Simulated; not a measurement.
# The band structure of NaLaS₂

NaLaS₂ (space group R3̄m, No. 166), a = 4.152 Å and c = 19.159 Å. The plot shows bands computed with LDA (a plane-wave cutoff of 420 eV and 9 × 9 × 9 k-points). Dots are the computed points. Zero is the top of the valence band.

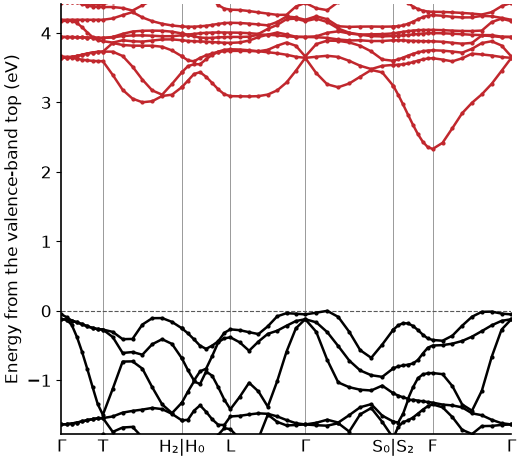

Along this path the valence-band top lies between Γ and S₀ (about 25 % of the way from Γ) and the conduction-band bottom at F. The gap between them is 2.33 eV and indirect; the smallest vertical gap is 2.75 eV, at F. Another maximum, between Γ and F (about 25 % of the way from Γ), lies only 11 meV lower. LDA as a rule gives too small a gap, so the measured one is probably larger. The run says nothing on whether this crystal structure is the stable one.

What the underlying runs cost (LDA, NaLaS2, 4 atoms, k-mesh 9×9×9, cutoff 420 eV), all on 2 threads of Arm Neoverse V2, shared host:

| run | dense mesh | wall time |
| --- | --- | --- |
| cell relaxation | – | 8.1 s |
| SCF, dense-mesh levels and bands, from a saved state | 18×18×18 | 19 s |
